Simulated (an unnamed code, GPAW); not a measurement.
# CdHOF (model structure) sheet: optical absorption, part 2 of 2

Wanted: the polarisability per area and the absorbance of a CdHOF (model structure) sheet. The structure is a model built here, which may or may not match a known phase. The cell is first relaxed with the unnamed code.

GPAW 26.7.0; DFT, RPBE, plane-wave PAW (GPAW data sets), scalar-relativistic, RPA, optical limit.

So far: The starting structure; Relaxation.

**3. Ground state**

First the ground state: is it a metal or has it a gap?

This step: DFT, RPBE, plane-wave PAW (GPAW data sets), scalar-relativistic, ground state (GPAW 26.7.0).

The cell differs from the one that the last finished run ended in (c 29.876 → 19.445 Å).

gs.py reads:

```python
from ase import Atoms
from ase.dft.bandgap import bandgap
from gpaw import GPAW, PW, FermiDirac

atoms = Atoms(['Cd', 'F', 'O', 'H'],
              cell=[[3.62263540, 0.00000000, 0.00000000],
                    [1.81131770, 3.13729429, 0.00000000],
                    [0.00000000, 0.00000000, 19.44460935]],
              scaled_positions=[[1.00000000, 0.00000000, 0.47347552],
                                [0.33333333, 0.33333333, 0.42097976],
                                [0.66666667, 0.66666667, 0.52921563],
                                [0.66666667, 0.66666667, 0.57902024]],
              pbc=[True, True, False])
atoms.calc = GPAW(mode=PW(500), xc='RPBE', kpts={'size': (7, 7, 1), 'gamma': True},
                  occupations=FermiDirac(0.05), maxiter=150, txt='gs.txt')
print('energy (eV)', atoms.get_potential_energy())
print('Fermi level (eV)', atoms.calc.get_fermi_level())
print('valence electrons', atoms.calc.get_number_of_electrons())
print('gap (eV)', bandgap(atoms.calc, output=None)[0])
print('direct gap (eV)', bandgap(atoms.calc, direct=True, output=None)[0])
atoms.calc.write('gs.gpw')
```

Command:

```console
$ OMP_NUM_THREADS=1 python gs.py
```

Numbers of over 12 decimals in the logs are rounded to 6 here.

What it wrote:

```text
__  _  _
 | _ |_)|_||  |
 |__||  | ||/\| - 26.7.0

Versions:
  Python: 3.12.14
  ASE:    3.29.0
  Numpy:  2.5.5
  Scipy:  1.18.1
  Libxc:  7.0.0

Input parameters:
  mode=PW(ecut=500.0),
  kpts=MonkhorstPack(size=(7, 7, 1), gamma=True),
  maxiter=150,
  occupations=Occupations(name='fermi-dirac', width=0.05, fixmagmom=False),
  xc=XC(name='RPBE')

Diagonalizing LCAO Hamiltonian
Converting LCAO to pw mode

             H
             O

        F  Cd

Atoms  # Å, Bohr magnetons
|   | symbol |        x |        y |         z |    initial magnetic moments |
| 0 |     Cd | 3.622635 | 0.000000 |  9.206547 | ( 0.0000,  0.0000,  0.0000) |
| 1 |      F | 1.811318 | 1.045765 |  8.185787 | ( 0.0000,  0.0000,  0.0000) |
| 2 |      O | 3.622635 | 2.091530 | 10.290391 | ( 0.0000,  0.0000,  0.0000) |
| 3 |      H | 3.622635 | 2.091530 | 11.258822 | ( 0.0000,  0.0000,  0.0000) |

Unit cell  # Å
| periodic |        x |        y |         z |   lengths |    angles |
|      yes | 3.622635 | 0.000000 |  0.000000 |  3.622635 | 90.000000 |
|      yes | 1.811318 | 3.137294 |  0.000000 |  3.622635 | 90.000000 |
|       no | 0.000000 | 0.000000 | 19.444609 | 19.444609 | 60.000000 |

Number of symmetries: 2
Symmetry operations  # r_c * U_cc + t_c -> r_c
|   | kind |            matrix            |
| 0 |  E   |  1, 0, 0,  0, 1, 0,  0, 0, 1 |
| 1 |  σ   | -1, 0, 0, -1, 1, 0,  0, 0, 1 |

BZ-sampling:
  Number of BZ points: 49
  Number of IBZ points: 16

  Monkhorst-Pack size: [7, 7, 1]
  Monkhorst-Pack shift: [0, 0, 0]

K-points  # in reciprocal-cell coordinates
|     |                                coordinates |     weight |
|   0 | (  0.00000000,   0.00000000,   0.00000000) | 0.02040816 |
|   1 | (  0.00000000,   0.14285714,   0.00000000) | 0.04081633 |
|   2 | (  0.00000000,   0.28571429,   0.00000000) | 0.04081633 |
|   3 | (  0.00000000,   0.42857143,   0.00000000) | 0.04081633 |
|   4 | (  0.14285714,  -0.42857143,   0.00000000) | 0.04081633 |
|   5 | (  0.14285714,   0.14285714,   0.00000000) | 0.08163265 |
|   6 | (  0.14285714,   0.28571429,   0.00000000) | 0.08163265 |
|   7 | (  0.14285714,   0.42857143,   0.00000000) | 0.08163265 |
|   8 | (  0.28571429,  -0.28571429,   0.00000000) | 0.08163265 |
|   9 | (  0.28571429,   0.14285714,   0.00000000) | 0.04081633 |
| ... |                                            |            |
|  15 | (  0.42857143,   0.42857143,   0.00000000) | 0.08163265 |

Plane wave coefficients: 5687
Cutoff: 500.0 eV

Spin-components: 1 (collinear spins)
Bands:           18
Projectors:      19
Spin-degeneracy: 2
Datatype:        complex128

Parallelization:
  kpt:    1
  domain: 1
  band:   1

Density:
  Valence electrons: 26.0
  Components: 1
  Grid points: [ 20  20 105]
  Charge: 0.0  # |e|

Potential:
  Grid points: [ 20  20 105]

species:
  Cd:
    name:    Cadmium
    id:
    Z:       48.0
    valence: 12
    core:    36
    charge:  0.0  # [|e|]
    compensation charges:
      type: gauss
      rc: 0.38  # [Å]
      lmax: 2
    cutoffs:
      filter: 2.12  # [Å]
      core: 2.62  # [Å]
    projectors
    | kind |    occ | energy [eV] | rcut [Å] |
    |   5s |  2.000 |      -5.542 |    1.191 |
    |   5p |  0.000 |      -1.167 |    1.228 |
    |   4d | 10.000 |     -11.705 |    1.164 |
    |    s |        |      21.670 |    1.191 |
    |    p |        |      26.044 |    1.228 |
    |    d |        |      15.507 |    1.164 |

    Using partial waves for Cd as LCAO basis

  F:
    name:    Fluorine
    id:
    Z:       9.0
    valence: 7
    core:    2
    charge:  0.0  # [|e|]
    compensation charges:
      type: gauss
      rc: 0.20  # [Å]
      lmax: 2
    cutoffs:
      filter: 1.14  # [Å]
      core: 0.74  # [Å]
    projectors
    | kind |    occ | energy [eV] | rcut [Å] |
    |   2s |  2.000 |     -29.979 |    0.635 |
    |   2p |  5.000 |     -11.057 |    0.635 |
    |    s |        |      -2.768 |    0.635 |
    |    p |        |      16.154 |    0.635 |
    |    d |        |       0.000 |    0.635 |

    Using partial waves for F as LCAO basis

  O:
    name:    Oxygen
    id:
    Z:       8.0
    valence: 6
    core:    2
    charge:  0.0  # [|e|]
    compensation charges:
      type: gauss
      rc: 0.21  # [Å]
      lmax: 2
    cutoffs:
      filter: 1.17  # [Å]
      core: 0.83  # [Å]
    projectors
    | kind |    occ | energy [eV] | rcut [Å] |
    |   2s |  2.000 |     -24.041 |    0.688 |
    |   2p |  4.000 |      -8.984 |    0.598 |
    |    s |        |       3.170 |    0.688 |
    |    p |        |      18.228 |    0.598 |
    |    d |        |       0.000 |    0.619 |

    Using partial waves for O as LCAO basis

  H:
    name:    Hydrogen
    id:
    Z:       1.0
    valence: 1
    core:    0
    charge:  0.0  # [|e|]
    compensation charges:
      type: gauss
      rc: 0.15  # [Å]
      lmax: 2
    cutoffs:
      filter: 0.85  # [Å]
      core: 0.53  # [Å]
    projectors
    | kind |    occ | energy [eV] | rcut [Å] |
    |   1s |  1.000 |      -6.572 |    0.476 |
    |    s |        |      20.639 |    0.476 |
    |    p |        |       0.000 |    0.476 |

    Using partial waves for H as LCAO basis

Reference energy: -156953.791414  # eV

eigensolver:
  PPCG
  Converge bands: occupied
  niter=2

density mixing:
  MSR1-Mixer
  Pratt-step length: 0.05
  Maximum mixing coefficient: 0.75
  Old densities: 10
  SVD Regularization: 0.005
  Good broyden scale: 1.0
  Trust region scale: 1.0
  Backstep threshold: 4.0
  History deletion threshold: 6.0
  Fourier metric: weight=20.0, sigma=0.015

occupation numbers:
  Fermi-Dirac:
    width: 0.0500  # eV

poisson solver:
  ecut: 4000.0  # eV

xc functional:
  name: RPBE with 2 nearest neighbor stencil

convergence criteria:
- Maximum [total energy] change in last 3 cyles: 0.0005 eV / valence electron
- Maximum integral of absolute [dens]ity change: 0.0001 electrons / valence electron
- Maximum integral of absolute [eigenst]ate change: 4e-08 eV^2 / valence electron
maximum number of iterations: 150

SCF iterations
|iter     |      energy | eigst |  dens |
|iter:   1||  -18.358935 | -0.23 |       |
|iter:   2||  -17.608757 | -1.78 | -0.91 |
|iter:   3||  -15.561976 | -0.41 | -0.95 |
|iter:   4||  -15.542079 | -2.45 | -1.44 |
|iter:   5||  -15.538400 | -3.01 | -1.74 |
|iter:   6||  -15.538718c| -4.29 | -2.75 |
|iter:   7||  -15.538807c| -4.66 | -3.08 |
|iter:   8||  -15.538810c| -5.26 | -3.42 |
|iter:   9||  -15.538811c| -6.89 | -4.15c|
|iter:  10||  -15.538812c| -8.21c| -4.61c|

Converged in 10 steps
Energy contributions relative to reference atoms: (reference = -156953.791414)

Energy contributions:
  Kinetic:          34.762106
  Coulomb:         -32.554300
  Zero:              0.284093
  External:          0.000000
  Xc:              -18.030709
  Entropy:          -0.000000
  Spinorbit:         0.000000
  ----------------------------
  Free energy:     -15.538812
  Extrapolated:    -15.538812

dipole moment: (6.165697, -9.916886, 0.242309)  # |e|*Ang

Fermi level: -3.563
Eigenvalues  # (at kpt = [0.000, 0.000, 0.000])
| band index |      eig [eV] | occ [0-2] |
|          0 |       -25.258 |     2.000 |
|        ... |               |           |
|          5 |        -9.868 |     2.000 |
|          6 |        -9.868 |     2.000 |
|          7 |        -9.049 |     2.000 |
|          8 |        -6.345 |     2.000 |
|          9 |        -6.064 |     2.000 |
|         10 |        -6.064 |     2.000 |
|         11 |        -4.628 |     2.000 |
|         12 |        -4.628 |     2.000 |
|         13 |        -1.827 |     0.000 |
|         14 |        -0.002 |     0.000 |
|         15 |         1.418 |     0.000 |
|         16 |         2.161 |     0.000 |
|         17 |         2.447 |     0.000 |

Gap: 2.801 eV
Transition (v -> c):
  (s=0, k=0, n=12, [0.00, 0.00, 0.00]) -> (s=0, k=0, n=13, [0.00, 0.00, 0.00])
No difference between direct/indirect transitions
vacuum-level: 1.791  # V

--- standard output ---
energy (eV) -15.538812
Fermi level (eV) -3.563478
valence electrons 26.0
gap (eV) 2.800577
direct gap (eV) 2.800577
```

Read-outs, printed or worked out from the files:

```
energy                 : -15.54 eV
Fermi energy           : -3.563 eV
gap on the k-mesh      : 2.801 eV
direct gap on the mesh : 2.801 eV
electrons              : 26
```

There is a gap, 2.80 eV on this mesh (points off the mesh can give less), so no carriers' term is needed.

**4. Bands for the response**

The response needs many more empty bands than the density does.

This step: DFT, RPBE, plane-wave PAW (GPAW data sets), scalar-relativistic, bands at fixed density (GPAW 26.7.0).

nscf.py reads:

```python
from ase.dft.bandgap import bandgap
from gpaw import GPAW, FermiDirac

calc = GPAW('gs.gpw').fixed_density(kpts={'size': (18, 18, 1), 'gamma': True}, nbands=60, convergence={'bands': 54},
                                    occupations=FermiDirac(0.001), txt='nscf.txt')
print('gap (eV)', bandgap(calc, output=None)[0])
print('direct gap (eV)', bandgap(calc, direct=True, output=None)[0])
print('top band over the Fermi level (eV)', min(calc.get_eigenvalues(kpt=k)[53] for k in range(len(calc.get_ibz_k_points()))) - calc.get_fermi_level())
calc.write('full.gpw', mode='all')
```

Command:

```console
$ OMP_NUM_THREADS=1 python nscf.py
```

What it wrote:

```text
Diagonalizing LCAO Hamiltonian
Converting LCAO to pw mode
convergence criteria:
- Maximum integral of absolute [eigenst]ate change: 4e-08 eV^2 / valence electron
maximum number of iterations: 150

SCF iterations
|iter     |      energy | eigst |  dens |
|iter:   1||             | +3.59 |       |
|iter:   2||             | +2.19 |       |
|iter:   3||             | +1.16 |       |
|iter:   4||             | -0.10 |       |
|iter:   5||             | -1.15 |       |
|iter:   6||             | -2.01 |       |
|iter:   7||             | -2.73 |       |
|iter:   8||             | -3.48 |       |
|iter:   9||             | -4.20 |       |
|iter:  10||             | -4.89 |       |
|iter:  11||             | -5.58 |       |
|iter:  12||             | -6.22 |       |
|iter:  13||             | -6.85 |       |
|iter:  14||             | -7.37 |       |
|iter:  15||             | -7.85c|       |
SCF steps: 15
  __  _  _
 | _ |_)|_||  |
 |__||  | ||/\| - 26.7.0

Versions:
  Python: 3.12.14
  ASE:    3.29.0
  Numpy:  2.5.5
  Scipy:  1.18.1
  Libxc:  7.0.0

Input parameters:
  mode=PW(ecut=500.0),
  convergence={'bands': 54},
  gpts=array([ 20,  20, 105]),
  kpts=MonkhorstPack(size=(18, 18, 1), gamma=True),
  maxiter=150,
  nbands=60,
  occupations=Occupations(name='fermi-dirac', width=0.001, fixmagmom=False),
  parallel={},
  xc=XC(name='RPBE')

--- standard output ---
gap (eV) 2.800577
direct gap (eV) 2.800577
top band over the Fermi level (eV) 21.451249
```

**5. Dielectric function, RPA**

Transitions between filled and empty bands, summed over the zone, give the optical response, so mesh, band count and broadening shape it.

The induced potential is part of this response.

This step: DFT, RPBE, plane-wave PAW (GPAW data sets), scalar-relativistic, RPA, optical limit (GPAW 26.7.0).

df.py reads:

```python
from gpaw.response.df import DielectricFunction

df = DielectricFunction('full.gpw', frequencies={'type': 'nonlinear', 'domega0': 0.03, 'omega2': 8},
                        ecut=80,
                        eta=0.05,
                        nbands=54,
                        truncation='2D',
                        txt='df.txt')
for direction in ['x', 'z']:
    df.get_polarizability(xc='RPA', direction=direction, filename=f'df_{direction}.csv')
```

Command:

```console
$ OMP_NUM_THREADS=1 python df.py
```

What it wrote:

```text
Using integrator: PointIntegrator
NonLinearFrequencyDescriptor(from 0.000 to 45.181 eV, 452 points)
Nonperiodic BCs:  [False False  True]
Using integrator: PointIntegrator
NonLinearFrequencyDescriptor(from 0.000 to 45.181 eV, 452 points)
Nonperiodic BCs:  [False False  True]

Calculating chi0 body with:
    Ground state adapter containing:
    Number of spins: 1
    Number of kpoints: 324
    Number of irreducible kpoints: 91
    Number of completely occupied states: 13
    Number of partially occupied states: 13

    Linear response parametrization:
    q_c: [0.0, 0.0, 0.0]
    Number of frequency points: 452
    Planewave cutoff: 80.0
    Number of bands: 54
    Number of planewaves: 371
    Broadening (eta): 0.05

Integrating chi0 body.

Symmetries of q_c:
    Direct symmetries (Uq -> q): 2
    Indirect symmetries (TUq -> q): 2
In total 4 allowed symmetries.

91 groups of equivalent kpoints. 71.913580% reduction.

Integral kind: spectral function

Calculating chi0 optical extensions with:
    Ground state adapter containing:
    Number of spins: 1
    Number of kpoints: 324
    Number of irreducible kpoints: 91
    Number of completely occupied states: 13
    Number of partially occupied states: 13

    Linear response parametrization:
    Number of frequency points: 452
    Planewave cutoff: 80.0
    Number of bands: 54
    Number of planewaves: 371
    Broadening (eta): 0.05
Integrating chi0 head and wings.

Symmetries of q_c:
    Direct symmetries (Uq -> q): 2
    Indirect symmetries (TUq -> q): 2
In total 4 allowed symmetries.

91 groups of equivalent kpoints. 71.913580% reduction.

Integral kind: spectral function wings
```

This step gave:

```
static polarisability along x : 0.6556 Å
```

The absorbance of the free sheet, E ∥ x has structure finer than the step of the table below, so its rows give means over 2 eV, whole bins alone (the curve runs from 0 to 21.3 eV). Peaks (eV: height): 8.3: 5.46, 9.0: 4.15, 10.1: 4.03, 11.0: 4.54, 11.3: 4.60, 13.7: 5.72, 15.2: 5.14.

Sum at mesh points, not converged in k; values under the direct gap are tails of Lorentzian lines. Table of absorbance of the free sheet, E ∥ x by photon energy; means over each step:

```
photon energy (eV)  absorbance of the free sheet, E ∥ x (%)
                 2                                   0.0763
                 4                                     1.11
                 6                                     2.04
                 8                                     3.47
                10                                     3.63
                12                                     3.65
                14                                     4.13
                16                                     3.70
                18                                     3.12
                20                                     3.08
```

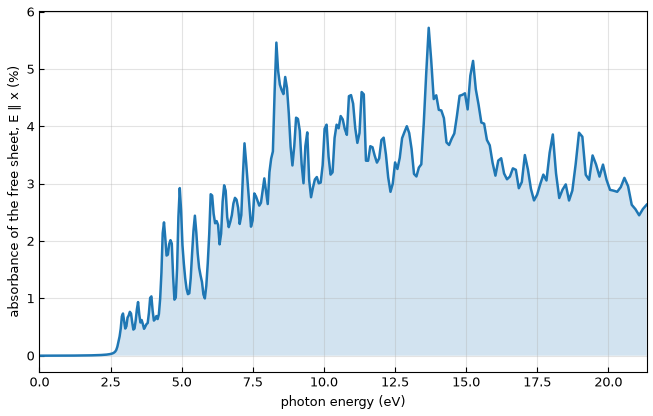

Absorbance of the free sheet, E ∥ x, plotted against photon energy.

The Im polarisability per area has structure finer than the step of the table below, so its rows give means over 1 eV, whole bins alone (the curve runs from 0 to 21.3 eV). Peaks (eV: height): E ∥ x 4.4: 0.854, 4.9: 0.959, 6.0: 0.756, 6.5: 0.741, 7.2: 0.838, 8.3: 1.09, 9.0: 0.754; E ∥ z 9.2: 0.137, 16.4: 0.272, 17.3: 0.323, 21.1: 0.339.

Sum at mesh points, not converged in k; values under the direct gap are tails of Lorentzian lines. Im polarisability per area against photon energy; means over each step:

```
photon energy (eV)  E ∥ x (Å)  E ∥ z (Å)
                 1    0.00203     1.1e-4
                 2    0.00779     2.4e-4
                 3      0.235     4.6e-4
                 4      0.381    0.00194
                 5      0.558     0.0239
                 6      0.527     0.0360
                 7      0.622     0.0468
                 8      0.697     0.0614
                 9      0.715      0.111
                10      0.546     0.0979
                11      0.617      0.113
                12      0.464      0.120
                13      0.444      0.108
                14      0.521      0.136
                15      0.490      0.165
                16      0.358      0.231
                17      0.295      0.264
                18      0.284      0.272
                19      0.280      0.227
                20      0.249      0.286
```

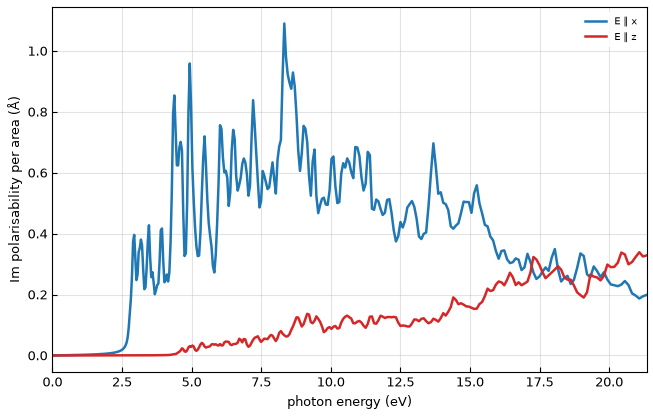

Im polarisability per area against photon energy.

**6. Results**

| Quantity | Value |
| --- | --- |
| static polarisability along x | 0.656 Å |

At this level (RPBE, RPA) the CdHOF sheet has a static in-plane polarisability of 0.66 Å and absorbs 0.0 % of green light at normal incidence. On the mesh the gap is 2.80 eV and the least direct gap 2.80 eV. Excitons and phonon-assisted transitions are missing; RPBE gaps are as a rule too small, which pulls the onset down and the polarisability up. The curves end at 21 eV, about where the summed bands run out. GPAW gives the polarisability directly, with the Coulomb interaction cut off across the sheet. In this version of GPAW the matrix elements of the optical limit are incomplete, which can lower ε − 1 by up to a tenth where first-row anions or d states rule, and shift it by more in d metals. The sum runs over mesh points 0.11 Å⁻¹ apart with no interpolation, so peaks are partly noise of the mesh and static values carry its error. Besides steps told in other documents, this task had 1 run with a known fault of program or setting; those not told in a step above aren't shown.

[Machine, clock and banner lines and Python warnings are left out of the logs.]

[Logs are printed without paths, hosts, clocks, repeated set-up lines and the standing remarks that a program may print on its own settings, such as how far it seeks lower states.]

[Hosts, paths, dates, database ids (printed as entryN), source tags and the programs' standing remarks are cut or masked in the printed files.]
